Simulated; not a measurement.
**Single-point calculation, with input and output: GaN**

System: GaN (P6₃mc, 4 atoms in the cell).
Method: DFT, PBE, plane waves, PAW, no spin polarisation.

The structure derives from a Materials Project entry. Figures and captions count atoms from 1; the log counts them from 0 in places.

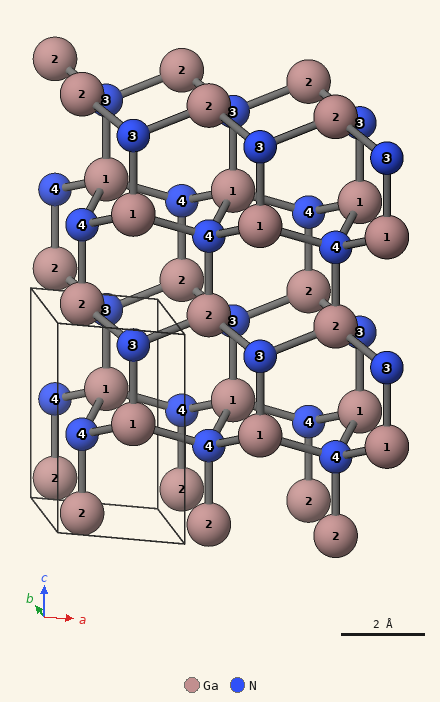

**Figure 1.** The structure (ball-and-stick view of the cell of the calculation, repeated 3 × 2 × 2, seen slightly off an axis; atoms are numbered from 1 in the order of the input). Near neighbours in the crystal (not all of them lie inside the picture): Ga has 4 N at 1.97 to 1.98 Å; N has 4 Ga at 1.97 to 1.98 Å.

Summary

- outcome: converged
- space group (tolerance 0.01 Å): P6₃mc (186)
- electrons treated: 36
- free energy: −8335.8368 eV
- Fermi energy: 9.261 eV
- gap on the k-point mesh: 1.71 eV
- pressure: −0.01 GPa
- largest force (length of the vector): under 0.001 eV/Å
- hardware: 4 threads of Intel Xeon @ 2.70GHz, 189 GiB of memory available, shared host
- wall time: 1.5 s (CPU time 4.5 s)
- peak memory: 0.38 GiB

Remarks

Settings chosen away from the usual ones: scf.occupations.width removed; scf.occupations.method set to tetrahedron (from gaussian); kpoints.mp_grid.grid set to [8, 8, 4] (from [12, 12, 6]). These settings are looser than, or depart from, a standard set-up, so the numbers are not reference values for this system.

Input
```yaml
crystal:
  lattice:
    - [3.2183708034, 0.0, 0.0]
    - [-1.6091854017, 2.7871908745, 0.0]
    - [0.0, 0.0, 5.2431683835]
  atoms:
    - { symbol: Ga, position: [0.6666666667, 0.3333333333, 0.4991348592] }
    - { symbol: Ga, position: [0.3333333333, 0.6666666667, 0.9991348592] }
    - { symbol: "N", position: [0.6666666667, 0.3333333333, 0.8758651408] }
    - { symbol: "N", position: [0.3333333333, 0.6666666667, 0.3758651408] }
basis:
  ecutwfc: 420
kpoints:
  mp_grid: { grid: [8, 8, 4] }
hamiltonian:
  xc: pbe
scf:
  occupations: { method: tetrahedron }
output:
  forces: true
  eigenvalues: true
  stress: true
```

Launch command:
```bash
dft run input.yaml --threads 4 --pin off --max-ram 8192MiB --backend cpu --events-out ev --progress --plain --runs-dir out
```

The program's output
```
Warning: output.forces, output.stress, relax.cell or npt_langevin: where a Kohn–Sham band that disperses or a degenerate level is filled in part under the method tetrahedron, the forces or the stress that this run publishes need not agree with its energy (scf.occupations.method in the input reference, under Limitations); prefer a smearing scheme for the forces or the stress
Engine: dft, x86_64-unknown-linux-gnu
Pseudopotentials: kind: paw
Pseudopotential: Ga, paw, valence charge 13, recommended cutoff 420 eV (normal), Ga.paw
Pseudopotential: N, paw, valence charge 5, recommended cutoff 420 eV (normal), N.paw
Functional definition: PBE
  parameter kappa = 0.804
  parameter beta = 0.06672455060314922
  exchange = pbe_x(kappa = kappa, mu = beta*pi^2/3)
  correlation = pbe_c(beta = beta)
Crystal: 4 atoms, lattice volume = 47.032 Å³
Basis set: ecut = 420 eV, 941 PW (Γ), exchange–correlation on 48×48×72 points (8 copies of the dense FFT grid, shifted against one another)
Bands: 22, of which v1, the nominal top of the filled ones, is band 18 counted from 1 (17 counted from 0)
Symmetry: 12 space group operations
Space group: P63mc (ITA 186), of the structure as read, at distance tolerance 3.6e-5 Å
k-points: 30 of 256 (time reversal used)
Non-local potential: Ga, projectors of the file, l = 0: 2, l = 1: 2, l = 2: 3, l = 3: 1
Non-local potential: N, projectors of the file, l = 0: 2, l = 1: 2, l = 2: 1
PAW form: soft (Blöchl's): semilocal exchange-correlation on the pseudo side does not see the compensation charge
PAW one-centre angular grid: Ga, 590 points (default); XC on 64 Gauss nodes
PAW one-centre angular grid: N, 110 points (default); XC on 64 Gauss nodes
Initial density: superposition of atomic densities (neutral atoms: chi_scale 0, normalization atom), corrected by the library's trained network
Initial wavefunctions: pseudopotential atomic-orbital guess
Functional: x = pbe(κ = 0.804, μ = 0.2195149727645171), c = pbe(β = 0.06672455060314922)
SCF iter   1: F=—  HF=-8335.836123 eV  |F-HF|=—  |Δ(HF+E_count)|=         —  Δρ=8.64e-4  dr2=2.35e-4  ethr=1.77e-3  ⟨swp⟩=5.3  Hψ=2708  notcnv=0
preconditioner: auto → Resta (q_TF=auto, 2.609 Å⁻¹)  ε∞=4.9  [insulator: Δε(μ)=1.703 eV  Ē_g=16.379 eV  n_scr=22 (ndim 8)  ℏωp=32.5 eV  f_vac=0.011  ε∞_Penn≈4.9]
SCF iter   2: F=—  HF=-8335.836634 eV  |F-HF|=—  |Δ(HF+E_count)|=   5.10e-4  Δρ=3.93e-4  dr2=2.98e-5  ethr=6.52e-7  ⟨swp⟩=2.8  Hψ=1641  notcnv=0
SCF iter   3: F=—  HF=-8335.836757 eV  |F-HF|=—  |Δ(HF+E_count)|=   1.23e-4  Δρ=1.91e-4  dr2=8.08e-6  ethr=8.27e-8  ⟨swp⟩=2.4  Hψ=1309  notcnv=0
SCF iter   4: F=—  HF=-8335.836787 eV  |F-HF|=—  |Δ(HF+E_count)|=   3.02e-5  Δρ=6.20e-5  dr2=1.35e-6  ethr=2.24e-8  ⟨swp⟩=2.7  Hψ=1361  notcnv=0
SCF iter   5: F=—  HF=-8335.836791 eV  |F-HF|=—  |Δ(HF+E_count)|=   3.38e-6  Δρ=2.05e-5  dr2=1.09e-7  ethr=3.75e-9  ⟨swp⟩=3.0  Hψ=1431  notcnv=0
SCF iter   6: F=-8335.836791 eV  HF=-8335.836791 eV  |F-HF|=1.90e-9  |Δ(HF+E_count)|=   2.85e-7  Δρ=4.93e-6  dr2=9.55e-9  ethr=2.78e-10  ⟨swp⟩=4.0  Hψ=2345  notcnv=0
SCF 1 converged in 6 iterations: F = -8335.836791 eV  dr2 = 9.55e-9
  greatest PAW one-centre occupation: 0.995 electrons in one spin orbital (limit 2), on the Ga atom at site 1 (counted from 0), in its partial waves of l = 2
```

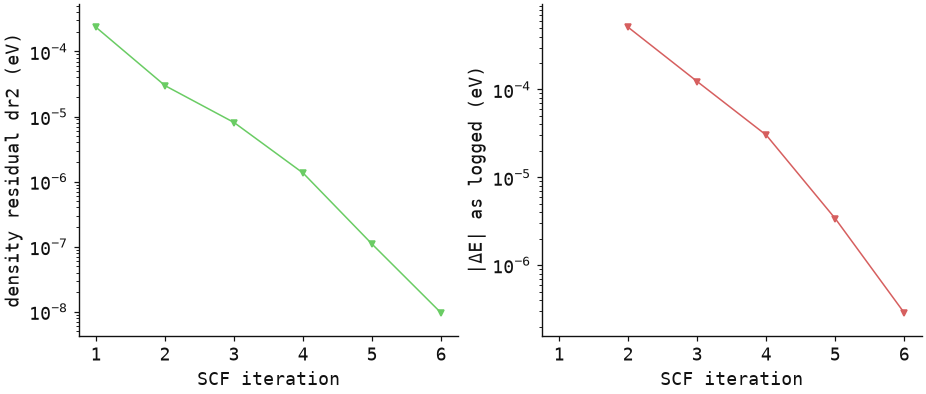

**Figure 2.** Convergence of the self-consistent field: density residual dr2 and size of the energy change against the SCF iteration. The residual falls at every step.

```
SCF converged after 6 iterations
Stability not checked: this state was not tested for a lower state beside it, because cold or Methfessel-Paxton smearing, or corrected tetrahedra, fill the levels in a way that the test cannot read (fill_not_monotonic; see scf.lower_state_search)
Free energy (F): -8335.836791 eV
Harris-Foulkes:  -8335.836791 eV  (|F-HF|=1.90e-9)
Internal energy: -8335.836791 eV  (E = F + TS)
E sigma→0 (E₀):  -8335.836791 eV
Fermi energy:    9.261297 eV
--- Per-component energies (eV) ---
  E_band       = -24.091523
  E_kinetic    = 492.188604
  E_local      = -3949.677329  (includes V_loc(G=0)·N_el)
  E_nonlocal   = 948.672514
  E_hartree    = 1813.664970
  E_xc         = -256.801575
  E_vxc        = -267.223801  (∫ρ·V_xc dr)
  E_paw        = -4240.960384  (= ΣΔE_a)
  E_vpaw       = -875.381597  (= ΣTr[D̂ρ^β])
  E_aug_tail   = 0.000157  (compensation charges beyond the density's cutoff)
  E_ewald      = -3142.923749
  E_smearing   = -0.000000  (= −TS)
  E_closure    = -0.000000  (closes the sum)
  Σ components = -8335.836791   (vs F -8335.836791, Δ=0.00e0)
--- Forces (eV/Å), atoms counted from 1 ---
  atom   1  Ga    -0.00000000     0.00000000     0.00031874
  atom   2  Ga     0.00000000    -0.00000000     0.00031874
  atom   3  N     -0.00000000     0.00000000    -0.00033382
  atom   4  N      0.00000000    -0.00000000    -0.00033382
  max |Σ_I F_I| component: 3.02e-5 eV/Å
--- Stress (GPa, compression-positive) ---
        0.000181       0.000000      -0.000000
       -0.000000       0.000181       0.000000
       -0.000000       0.000000      -0.023682
  P = ⅓ Tr σ = -0.0078 GPa (-0.078 kbar)
--- Band table (eV; the first three rows and the last of 30) ---
  k-point 0: bands = ["-6.4720", "-5.6705", "-4.2031", "-4.1891", "-4.1891", "-4.1339", "-4.1339", "-3.9608", "-3.9608", "-3.8714", "-3.8714", "-2.6167", "2.4009", "8.2656", "8.2656", "9.2252", "9.2613", "9.2613", "10.9716", "13.3284", "18.2819", "18.9971"]
  k-point 1: bands = ["-6.3092", "-5.7289", "-4.1857", "-4.1857", "-4.1463", "-4.1463", "-4.1412", "-3.9433", "-3.9433", "-3.8805", "-3.8805", "-3.1302", "3.3892", "7.7157", "8.4052", "8.4052", "9.1097", "9.1097", "12.1956", "13.4336", "17.8966", "18.6265"]
  k-point 2: bands = ["-5.9621", "-5.9621", "-4.1704", "-4.1704", "-4.1704", "-4.1704", "-3.9079", "-3.9079", "-3.9079", "-3.9079", "-3.8339", "-3.8339", "5.4681", "5.4681", "8.7508", "8.7508", "8.7508", "8.7508", "13.3201", "13.3201", "17.5763", "17.5763"]
  k-point 29: bands = ["-5.5266", "-5.5266", "-4.0898", "-4.0898", "-4.0596", "-4.0596", "-3.9450", "-3.9450", "-3.9079", "-3.9079", "-2.2399", "-2.2399", "3.1714", "3.1714", "5.4975", "5.4975", "7.8093", "7.8093", "15.1513", "15.1513", "16.8560", "16.8560"]
```
